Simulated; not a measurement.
# Electron–phonon coupling of Os on finer and finer meshes

Osmium (Os, space group P6₃/mmc, No. 194), a = 2.752 Å and c = 4.353 Å. Computed with PBE. λ is the coupling constant of electrons and phonons, and the mesh of the coupling is the one on which the scattering of electrons was summed.

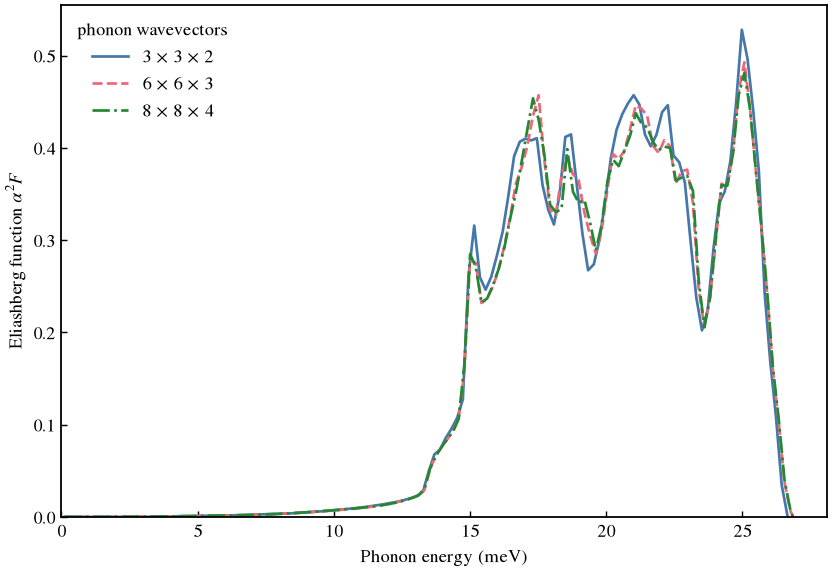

```
phonon wavevectors      k-points  mesh of the coupling      λ  mean resistivity at 300 K (μΩ cm)
         3 × 3 × 2   12 × 12 × 6          18 × 18 × 12  0.433                               8.03
         6 × 6 × 3  24 × 24 × 12          36 × 36 × 16  0.427                               7.89
         8 × 8 × 4  24 × 24 × 12          42 × 42 × 24  0.426                               7.81
```

From the coarsest to the finest set of meshes λ goes from 0.433 to 0.426; the last step changes it by 0.2 %. The table tells which of the meshes change from run to run. How far the last value still is from that of endlessly fine meshes can't be read off these runs.

Spin–orbit coupling is left out; with Os in the crystal it can change these values noticeably.

Measured cost of the runs behind these results (DFPT phonons and electron-phonon coupling, PBE, Os, 2 atoms, cutoff 420 eV), all on 1 × NVIDIA GB200 (shared by up to 2 runs) with 16 threads of Arm Neoverse V2, shared host:

| k-mesh | q-mesh | dense mesh | wall time |
| --- | --- | --- | --- |
| 12×12×6 | 3×3×2 | 18×18×12 | 37 s |
| 24×24×12 | 6×6×3 | 36×36×16 | 3.3 min |
| 24×24×12 | 8×8×4 | 42×42×24 | 7.8 min |
